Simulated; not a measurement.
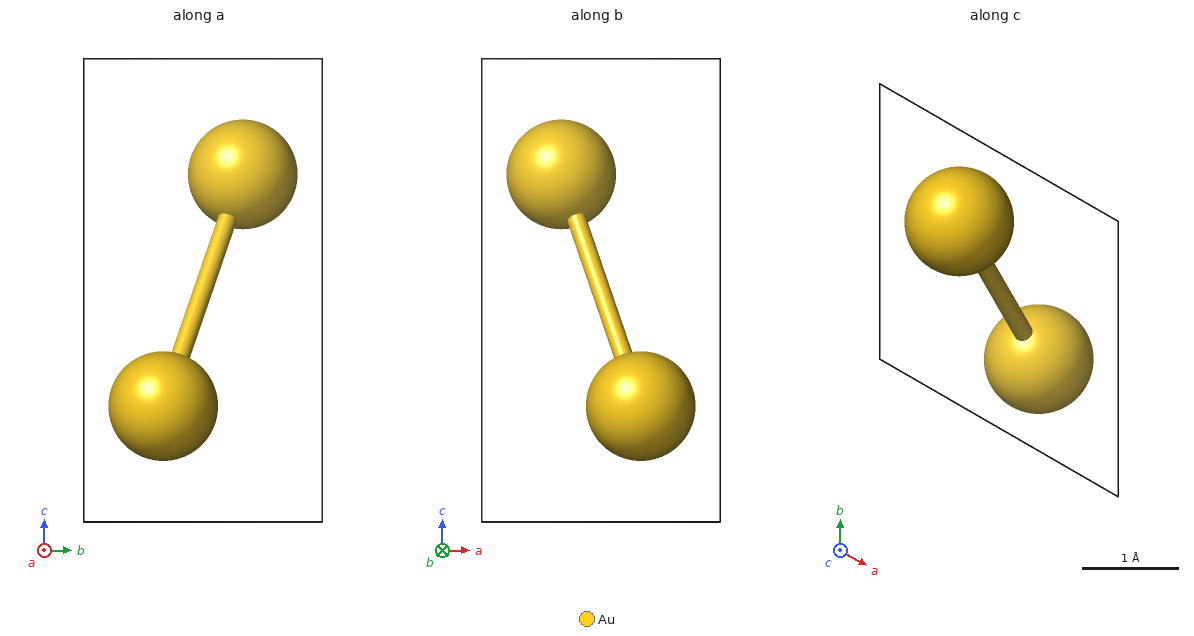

Crystal structure, ball-and-stick style, seen along the a axis, along the b axis and along the c axis. The edges of the conventional unit cell are marked.

Question: Determine the atoms per cell.

Answer: 2 (gold), counting shared atoms by their share.

Question: To which lattice type does it belong?

Answer: Primitive hexagonal.

Question: Structure type?

Answer: Hexagonal close-packed (Mg type).

Source of the structure: a structure as deposited in the Crystallography Open Database. The cell was then strained or its atoms displaced on purpose. The atoms were relaxed in a fixed cell with the program, DFT, PBE, plane-wave PAW, scalar-relativistic, frozen cores.

At this level of theory the cell isn't at rest (compressed, at 5 GPa), so its distances can differ from those at equilibrium, the more so the softer the solid.

Cost: the run behind this (2 atoms in its input) took 20 s of wall time on one thread of Intel Xeon at 2.5 GHz (Skylake/Cascade Lake), with a peak memory of 0.47 GiB. The host was shared, and the program was a development build.
